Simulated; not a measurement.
# GaN (P6_3mc): the host for defect calculations, part 3 of 3

Aim: the runs on the perfect crystal GaN (P6_3mc) that a defect calculation needs first.

Plane-wave PAW DFT, r2SCAN; single point of the host's primitive cell on a dense mesh; PAW set soft_1 (the session's first sound run).

So far: The starting structure; Primitive cell on a dense mesh; Self-consistent run; Defect free supercell relaxed from its symmetric sites.

## (5) Defect free supercell relaxed from displaced atoms

This step: plane-wave PAW DFT, r2SCAN; relaxation of the defect-free supercell from random displacements, a test of the host's stability; PAW set soft_1.

File pristine.rattled/input.yaml:

```yaml
crystal:
  lattice:
    - [9.2633231052, 0.0, 0.0]
    - [-4.6316615526, 8.0222731326, 0.0]
    - [0.0, 0.0, 10.0566333324]
  atoms:
    - { symbol: Ga, position: [0.2222222222, 0.1111111111, 0.249553118] }
    - { symbol: Ga, position: [0.1111111111, 0.2222222222, 0.499553118] }
    - { symbol: "N", position: [0.2222222222, 0.1111111111, 0.437946882] }
    - { symbol: "N", position: [0.1111111111, 0.2222222222, 0.187946882] }
    - { symbol: Ga, position: [0.2222222222, 0.1111111111, 0.749553118] }
    - { symbol: Ga, position: [0.1111111111, 0.2222222222, 0.999553118] }
    - { symbol: "N", position: [0.2222222222, 0.1111111111, 0.937946882] }
    - { symbol: "N", position: [0.1111111111, 0.2222222222, 0.687946882] }
    - { symbol: Ga, position: [0.2222222222, 0.4444444444, 0.249553118] }
    - { symbol: Ga, position: [0.1111111111, 0.5555555556, 0.499553118] }
    - { symbol: "N", position: [0.2222222222, 0.4444444444, 0.437946882] }
    - { symbol: "N", position: [0.1111111111, 0.5555555556, 0.187946882] }
    - { symbol: Ga, position: [0.2222222222, 0.4444444444, 0.749553118] }
    - { symbol: Ga, position: [0.1111111111, 0.5555555556, 0.999553118] }
    - { symbol: "N", position: [0.2222222222, 0.4444444444, 0.937946882] }
    - { symbol: "N", position: [0.1111111111, 0.5555555556, 0.687946882] }
    - { symbol: Ga, position: [0.2222222222, 0.7777777778, 0.249553118] }
    - { symbol: Ga, position: [0.1111111111, 0.8888888889, 0.499553118] }
    - { symbol: "N", position: [0.2222222222, 0.7777777778, 0.437946882] }
    - { symbol: "N", position: [0.1111111111, 0.8888888889, 0.187946882] }
    - { symbol: Ga, position: [0.2222222222, 0.7777777778, 0.749553118] }
    - { symbol: Ga, position: [0.1111111111, 0.8888888889, 0.999553118] }
    - { symbol: "N", position: [0.2222222222, 0.7777777778, 0.937946882] }
    - { symbol: "N", position: [0.1111111111, 0.8888888889, 0.687946882] }
    - { symbol: Ga, position: [0.5555555556, 0.1111111111, 0.249553118] }
    - { symbol: Ga, position: [0.4444444444, 0.2222222222, 0.499553118] }
    - { symbol: "N", position: [0.5555555556, 0.1111111111, 0.437946882] }
    - { symbol: "N", position: [0.4444444444, 0.2222222222, 0.187946882] }
    - { symbol: Ga, position: [0.5555555556, 0.1111111111, 0.749553118] }
    - { symbol: Ga, position: [0.4444444444, 0.2222222222, 0.999553118] }
    - { symbol: "N", position: [0.5555555556, 0.1111111111, 0.937946882] }
    - { symbol: "N", position: [0.4444444444, 0.2222222222, 0.687946882] }
    - { symbol: Ga, position: [0.5555555556, 0.4444444444, 0.249553118] }
    - { symbol: Ga, position: [0.4444444444, 0.5555555556, 0.499553118] }
    - { symbol: "N", position: [0.5555555556, 0.4444444444, 0.437946882] }
    - { symbol: "N", position: [0.4444444444, 0.5555555556, 0.187946882] }
    - { symbol: Ga, position: [0.5555555556, 0.4444444444, 0.749553118] }
    - { symbol: Ga, position: [0.4444444444, 0.5555555556, 0.999553118] }
    - { symbol: "N", position: [0.5555555556, 0.4444444444, 0.937946882] }
    - { symbol: "N", position: [0.4444444444, 0.5555555556, 0.687946882] }
    - { symbol: Ga, position: [0.5555555556, 0.7777777778, 0.249553118] }
    - { symbol: Ga, position: [0.4444444444, 0.8888888889, 0.499553118] }
    - { symbol: "N", position: [0.5555555556, 0.7777777778, 0.437946882] }
    - { symbol: "N", position: [0.4444444444, 0.8888888889, 0.187946882] }
    - { symbol: Ga, position: [0.5555555556, 0.7777777778, 0.749553118] }
    - { symbol: Ga, position: [0.4444444444, 0.8888888889, 0.999553118] }
    - { symbol: "N", position: [0.5555555556, 0.7777777778, 0.937946882] }
    - { symbol: "N", position: [0.4444444444, 0.8888888889, 0.687946882] }
    - { symbol: Ga, position: [0.8888888889, 0.1111111111, 0.249553118] }
    - { symbol: Ga, position: [0.7777777778, 0.2222222222, 0.499553118] }
    - { symbol: "N", position: [0.8888888889, 0.1111111111, 0.437946882] }
    - { symbol: "N", position: [0.7777777778, 0.2222222222, 0.187946882] }
    - { symbol: Ga, position: [0.8888888889, 0.1111111111, 0.749553118] }
    - { symbol: Ga, position: [0.7777777778, 0.2222222222, 0.999553118] }
    - { symbol: "N", position: [0.8888888889, 0.1111111111, 0.937946882] }
    - { symbol: "N", position: [0.7777777778, 0.2222222222, 0.687946882] }
    - { symbol: Ga, position: [0.8888888889, 0.4444444444, 0.249553118] }
    - { symbol: Ga, position: [0.7777777778, 0.5555555556, 0.499553118] }
    - { symbol: "N", position: [0.8888888889, 0.4444444444, 0.437946882] }
    - { symbol: "N", position: [0.7777777778, 0.5555555556, 0.187946882] }
    - { symbol: Ga, position: [0.8888888889, 0.4444444444, 0.749553118] }
    - { symbol: Ga, position: [0.7777777778, 0.5555555556, 0.999553118] }
    - { symbol: "N", position: [0.8888888889, 0.4444444444, 0.937946882] }
    - { symbol: "N", position: [0.7777777778, 0.5555555556, 0.687946882] }
    - { symbol: Ga, position: [0.8888888889, 0.7777777778, 0.249553118] }
    - { symbol: Ga, position: [0.7777777778, 0.8888888889, 0.499553118] }
    - { symbol: "N", position: [0.8888888889, 0.7777777778, 0.437946882] }
    - { symbol: "N", position: [0.7777777778, 0.8888888889, 0.187946882] }
    - { symbol: Ga, position: [0.8888888889, 0.7777777778, 0.749553118] }
    - { symbol: Ga, position: [0.7777777778, 0.8888888889, 0.999553118] }
    - { symbol: "N", position: [0.8888888889, 0.7777777778, 0.937946882] }
    - { symbol: "N", position: [0.7777777778, 0.8888888889, 0.687946882] }
basis:
  ecutwfc: 500
  xc_grid: 2
hamiltonian:
  xc: r2scan
  pseudopotentials: { kind: paw, paw: { folder: soft_1 } }
kpoints:
  mp_grid: { grid: [1, 1, 1], shift: [0.25, 0.25, 0.25] }
scf:
  occupations: { method: fermi_dirac, width: 0.01 }
  max_iter: 80
output:
  forces: true
relax:
  f_tol: 0.01
  max_steps: 120
  random_displacement: { amplitude: 0.08, seed: 9303 }
checkpoint:
  write: "../pristine.rattled.run"
  compress: false
  write_wavefunctions: false
  write_every: 100000
```

Run with:

```bash
dft run input.yaml --threads 8 --pin off --max-ram 15073MiB --backend cpu --events-out ev --progress --plain --runs-dir out
```

Numbers of over 12 decimals in the logs are rounded to 6 here.

Output:

```text
[...]
Crystal: 72 atoms, lattice volume = 747.338 Å³
Basis set: ecut = 500 eV, 18937 PW (Γ), exchange–correlation on 144×144×150 points (8 copies of the dense FFT grid, shifted against one another)
Bands: 396, of which v1, the nominal top of the filled ones, is band 324 counted from 1 (323 counted from 0)
Symmetry: 1 space group operations
k-points: 1
[...]
SCF iter   1: F=—  HF=-150361.846277 eV  |F-HF|=—  |Δ(HF+E_count)|=         —  Δρ=1.28e-1  dr2=1.02e2  dr2_τ=1.34e1  ethr=3.10e-3  ⟨swp⟩=7.0  Hψ=1502  notcnv=0
[...]
SCF iter  10: F=-150341.594351 eV  HF=-150341.594351 eV  |F-HF|=3.97e-7  |Δ(HF+E_count)|=   5.39e-7  Δρ=9.55e-6  dr2=4.57e-7  dr2_τ=2.20e-8  ethr=3.86e-10  ⟨swp⟩=4.0  Hψ=1208  notcnv=0
SCF 1 converged in 10 iterations: F = -150341.594351 eV  dr2 = 4.57e-7
[...]
relax step   1: F+E_penalty+E_count = -150341.59435052 eV  Δ(F+E_penalty+E_count) = +0.000e0 eV  max|allowed force component| = 3.407e0 eV/Å  Δτ_max = 0.0000 Å  (10 SCF iters, dr2 threshold 2.50e-6 eV, accepted)
[...]
relax step   2: F+E_penalty+E_count = -150345.76673887 eV  Δ(F+E_penalty+E_count) = -4.172e0 eV  max|allowed force component| = 1.787e0 eV/Å  Δτ_max = 0.0704 Å  (6 SCF iters, dr2 threshold 1.00e-4 eV, accepted)
relax step   3: F+E_penalty+E_count = -150347.26015466 eV  Δ(F+E_penalty+E_count) = -1.493e0 eV  max|allowed force component| = 2.599e-2 eV/Å  Δτ_max = 0.0630 Å  (6 SCF iters, dr2 threshold 1.00e-4 eV, accepted)
relax step   4: F+E_penalty+E_count = -150347.26017510 eV  Δ(F+E_penalty+E_count) = -2.044e-5 eV  max|allowed force component| = 2.598e-2 eV/Å  Δτ_max = 0.0000 Å  (5 SCF iters, accepted)
relax step   5: F+E_penalty+E_count = -150347.25985715 eV  Δ(F+E_penalty+E_count) = +3.180e-4 eV  max|allowed force component| = 3.201e-2 eV/Å  Δτ_max = 0.0031 Å  (5 SCF iters, rejected (line search))
SCF iter   1: F=—  HF=-150347.259426 eV  |F-HF|=—  |Δ(HF+E_count)|=         —  Δρ=8.69e-4  dr2=1.87e-3  dr2_τ=6.42e-3  ethr=2.83e-6  ⟨swp⟩=3.0  Hψ=774  notcnv=0  defer=46
[...]
SCF iter   6: F=-150347.260629 eV  HF=-150347.260629 eV  |F-HF|=1.02e-8  |Δ(HF+E_count)|=   1.63e-7  Δρ=2.34e-6  dr2=2.55e-8  dr2_τ=2.16e-9  ethr=1.54e-11  ⟨swp⟩=4.0  Hψ=1346  notcnv=0
SCF 6 converged in 6 iterations: F = -150347.260629 eV  dr2 = 2.55e-8
relax step   6: F+E_penalty+E_count = -150347.26062889 eV  Δ(F+E_penalty+E_count) = -4.538e-4 eV  max|allowed force component| = 7.704e-3 eV/Å  Δτ_max = 0.0016 Å  (6 SCF iters, accepted)
[...]
SCF iter   2: F=-150347.260629 eV  HF=-150347.260629 eV  |F-HF|=1.09e-8  |Δ(HF+E_count)|=   1.50e-8  Δρ=1.37e-6  dr2=8.25e-9  dr2_τ=3.17e-10  ethr=3.93e-12  ⟨swp⟩=3.0  Hψ=1047  notcnv=0
SCF 7 converged in 2 iterations: F = -150347.260629 eV  dr2 = 8.25e-9
SCF converged after 2 iterations
Free energy (F): -150347.260629 eV
[...]
Internal energy: -150347.260629 eV  (E = F + TS)
E sigma→0 (E₀):  -150347.260629 eV
Fermi energy:    12.956697 eV
[...]
--- Forces (eV/Å), atoms counted from 1 ---
  atom   1  Ga    -0.00173742     0.00186161     0.00132545
  atom   2  Ga    -0.00180954     0.00612752     0.00004913
  atom   3  N     -0.00462214     0.00216334     0.00155763
  atom   4  N      0.00533462     0.00147495    -0.00006028
  atom   5  Ga     0.00245207    -0.00474163    -0.00115205
  atom   6  Ga    -0.00418839     0.00097146    -0.00190228
  atom   7  N     -0.00303759     0.00210950    -0.00082062
  atom   8  N      0.00259314    -0.00298412     0.00165217
  atom   9  Ga    -0.00030269     0.00114458    -0.00067148
  atom  10  Ga    -0.00697443     0.00359448     0.00314518
  atom  11  N     -0.00666771     0.00200375    -0.00233567
  atom  12  N      0.00170910     0.00033819    -0.00162762
  atom  13  Ga     0.00405006    -0.00278232     0.00088734
  atom  14  Ga    -0.00025299     0.00378030     0.00014859
  atom  15  N     -0.00513338     0.00106052     0.00475135
  atom  16  N      0.00557084    -0.00302442     0.00142854
  atom  17  Ga     0.00249635     0.00213091     0.00153367
  atom  18  Ga    -0.00601982     0.00128889    -0.00088754
  atom  19  N     -0.00127583     0.00337622    -0.00152338
  atom  20  N      0.00272366    -0.00089923     0.00070563
  atom  21  Ga     0.00604941    -0.00069795    -0.00409686
  atom  22  Ga    -0.00213159     0.00218811    -0.00035349
  atom  23  N     -0.00517442     0.00138260     0.00204970
  atom  24  N      0.00590980    -0.00448004     0.00082295
  atom  25  Ga     0.00207373    -0.00210105    -0.00304266
  atom  26  Ga     0.00012710    -0.00238844    -0.00214505
  atom  27  N     -0.00291466     0.00183532    -0.00111863
  atom  28  N      0.00451588    -0.00650993    -0.00018463
  atom  29  Ga     0.00221232     0.00004434     0.00298330
  atom  30  Ga    -0.00341513     0.00238026     0.00024048
  atom  31  N     -0.00188107     0.00270291     0.00374401
  atom  32  N      0.00207168    -0.00076862     0.00038323
  atom  33  Ga     0.00089438    -0.00254723     0.00089041
  atom  34  Ga    -0.00439927     0.00222001    -0.00234925
  atom  35  N     -0.00775872     0.00104216     0.00189484
  atom  36  N      0.00582635    -0.00180118     0.00128727
  atom  37  Ga     0.00522383    -0.00295412    -0.00525302
  atom  38  Ga    -0.00083127     0.00111302    -0.00323179
  atom  39  N     -0.00538261     0.00236649    -0.00166051
  atom  40  N      0.00095840     0.00009782     0.00259517
[...]
atom  61  Ga     0.00276607     0.00094313     0.00199115
  atom  62  Ga    -0.00676142    -0.00031936     0.00202934
  atom  63  N     -0.00592653     0.00136587     0.00112789
  atom  64  N      0.00543941     0.00043062     0.00133912
  atom  65  Ga     0.00451637    -0.00157416    -0.00298447
  atom  66  Ga    -0.00009376    -0.00089501    -0.00362593
  atom  67  N     -0.00250829    -0.00080594     0.00024124
  atom  68  N      0.00439431     0.00102359     0.00021730
  atom  69  Ga     0.00150348     0.00028131     0.00039748
  atom  70  Ga    -0.00144925     0.00071979    -0.00161713
  atom  71  N     -0.00335599     0.00480638     0.00296300
  atom  72  N      0.00566770    -0.00133868     0.00493475
  max |Σ_I F_I| component: 1.62e-2 eV/Å
--- Relaxed structure (6 steps of the walk, 5 accepted, 0 SCFs on fresh bases) ---
  F+E_penalty+E_count = -150347.26062889 eV   max|allowed force component| = 7.704e-3 eV/Å
  atoms:
    - { symbol: Ga, position: [0.222001, 0.109307, 0.249847] }
    - { symbol: Ga, position: [0.110494, 0.220724, 0.499860] }
    - { symbol: N, position: [0.221674, 0.109707, 0.438130] }
    - { symbol: N, position: [0.110792, 0.220348, 0.188162] }
    - { symbol: Ga, position: [0.221962, 0.109442, 0.749902] }
    - { symbol: Ga, position: [0.110547, 0.220804, 0.999890] }
    - { symbol: N, position: [0.221638, 0.109688, 0.938179] }
    - { symbol: N, position: [0.110811, 0.220475, 0.688133] }
    - { symbol: Ga, position: [0.221952, 0.442575, 0.249909] }
    - { symbol: Ga, position: [0.110581, 0.554084, 0.499840] }
    - { symbol: N, position: [0.221697, 0.442979, 0.438188] }
    - { symbol: N, position: [0.110837, 0.553674, 0.188166] }
    - { symbol: Ga, position: [0.221912, 0.442730, 0.749829] }
    - { symbol: Ga, position: [0.110514, 0.554064, 0.999878] }
    - { symbol: N, position: [0.221649, 0.443007, 0.938107] }
    - { symbol: N, position: [0.110773, 0.553805, 0.688121] }
    - { symbol: Ga, position: [0.221880, 0.775925, 0.249844] }
    - { symbol: Ga, position: [0.110578, 0.887505, 0.499888] }
    - { symbol: N, position: [0.221548, 0.776300, 0.438131] }
    - { symbol: N, position: [0.110810, 0.887073, 0.188138] }
    - { symbol: Ga, position: [0.221813, 0.776015, 0.749916] }
    - { symbol: Ga, position: [0.110499, 0.887445, 0.999863] }
    - { symbol: N, position: [0.221608, 0.776319, 0.938184] }
    - { symbol: N, position: [0.110795, 0.887201, 0.688162] }
    - { symbol: Ga, position: [0.555289, 0.109426, 0.249929] }
    - { symbol: Ga, position: [0.443893, 0.220941, 0.499896] }
    - { symbol: N, position: [0.554914, 0.109723, 0.438200] }
    - { symbol: N, position: [0.444226, 0.220554, 0.188151] }
    - { symbol: Ga, position: [0.555202, 0.109305, 0.749817] }
    - { symbol: Ga, position: [0.443889, 0.220805, 0.999876] }
    - { symbol: N, position: [0.554919, 0.109658, 0.938100] }
    - { symbol: N, position: [0.444172, 0.220515, 0.688167] }
    - { symbol: Ga, position: [0.555374, 0.442800, 0.249837] }
    - { symbol: Ga, position: [0.443940, 0.554152, 0.499897] }
    - { symbol: N, position: [0.555089, 0.443125, 0.438117] }
    - { symbol: N, position: [0.444150, 0.553816, 0.188161] }
    - { symbol: Ga, position: [0.555263, 0.442736, 0.749967] }
    - { symbol: Ga, position: [0.443856, 0.554148, 0.999900] }
    - { symbol: N, position: [0.555010, 0.443055, 0.938228] }
    - { symbol: N, position: [0.444158, 0.553788, 0.688156] }
    - { symbol: Ga, position: [0.555205, 0.776047, 0.249921] }
    - { symbol: Ga, position: [0.443772, 0.887468, 0.499857] }
    - { symbol: N, position: [0.554909, 0.776377, 0.438183] }
    - { symbol: N, position: [0.444145, 0.887193, 0.188188] }
    - { symbol: Ga, position: [0.555167, 0.776036, 0.749884] }
    - { symbol: Ga, position: [0.443858, 0.887486, 0.999922] }
    - { symbol: N, position: [0.554924, 0.776352, 0.938135] }
    - { symbol: N, position: [0.444009, 0.887059, 0.688119] }
    - { symbol: Ga, position: [0.888566, 0.109299, 0.249857] }
    - { symbol: Ga, position: [0.777153, 0.220830, 0.499893] }
    - { symbol: N, position: [0.888274, 0.109761, 0.438142] }
    - { symbol: N, position: [0.777482, 0.220432, 0.188131] }
    - { symbol: Ga, position: [0.888605, 0.109339, 0.749893] }
    - { symbol: Ga, position: [0.777147, 0.220749, 0.999846] }
    - { symbol: N, position: [0.888302, 0.109669, 0.938162] }
    - { symbol: N, position: [0.777445, 0.220397, 0.688159] }
    - { symbol: Ga, position: [0.888609, 0.442652, 0.249897] }
    - { symbol: Ga, position: [0.777295, 0.554251, 0.499892] }
    - { symbol: N, position: [0.888320, 0.443060, 0.438173] }
    - { symbol: N, position: [0.777605, 0.553841, 0.188147] }
    - { symbol: Ga, position: [0.888551, 0.442643, 0.749836] }
    - { symbol: Ga, position: [0.777296, 0.554160, 0.999863] }
    - { symbol: N, position: [0.888307, 0.442981, 0.938123] }
    - { symbol: N, position: [0.777450, 0.553775, 0.688158] }
    - { symbol: Ga, position: [0.888607, 0.776059, 0.249920] }
    - { symbol: Ga, position: [0.777151, 0.887550, 0.499895] }
    - { symbol: N, position: [0.888316, 0.776484, 0.438190] }
    - { symbol: N, position: [0.777410, 0.887051, 0.188155] }
    - { symbol: Ga, position: [0.888551, 0.776033, 0.749837] }
    - { symbol: Ga, position: [0.777160, 0.887438, 0.999877] }
    - { symbol: N, position: [0.888272, 0.776348, 0.938114] }
    - { symbol: N, position: [0.777395, 0.887112, 0.688142] }
```

Elapsed: 85 s, on 8 threads of Arm Neoverse V1, shared host; peak memory 2.4 GiB; 11 min of CPU time.

Step by step:

```
step  energy less that of the first step (eV)  largest force component (eV/Å)
   1                                   0.0000                          3.4073
   2                                  -4.1724                          1.7869
   3                                  -5.6658                          0.0260
   4                                  -5.6658                          0.0260
   5                                  -5.6655                          0.0320
   6                                  -5.6663                          0.0077
```

Relaxation step 5 was tried and not accepted.

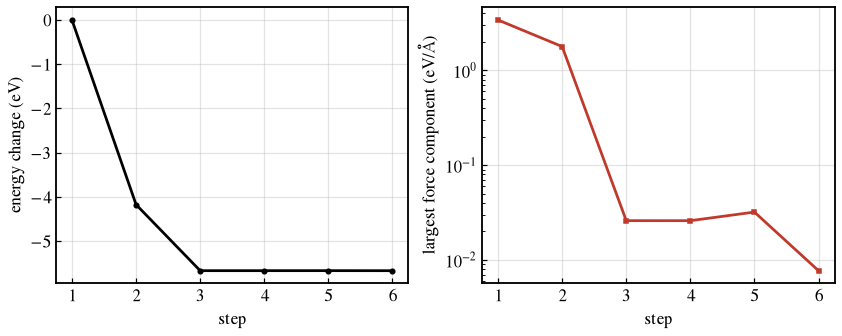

Energy and largest force along the relaxation.

The relaxation ends 79 meV an atom lower than the displaced start, with a largest force component of 0.0077 eV/Å.

## (6) Results

| Item | Value |
| --- | --- |
| supercell relaxed in its symmetry less the displaced and relaxed one | 0.000 eV |
| energy an atom at one point at (¼, ¼, ¼) less that on the dense mesh | -0.024 eV |

Step 5: The energy fell by 5.666 eV from the randomly displaced start; the atoms end within 0.005 Å of the sites as typed, once the mean shift is taken out. The displaced cell ends within 0.01 eV of the symmetric one relaxed in its symmetry, so no lower structure shows in this supercell. All at zero temperature.

[Logs are printed without paths, hosts, clocks, repeated set-up lines and the standing remarks that a program may print on its own settings, such as how far it seeks lower states.]

[Hosts, paths, dates, database ids (printed as entryN), source tags and the programs' standing remarks are cut or masked in the printed files.]

[Runs of the host that timed out are not shown.]

[For some hosts the program warned that the k-mesh of the response run may be too coarse for force constants and the static dielectric constant; such warnings are not always shown.]

[The program warned that the k-mesh of a response run behind this text may be too coarse: force constants, and the static dielectric constant and all else formed from them, are not shown converged.]
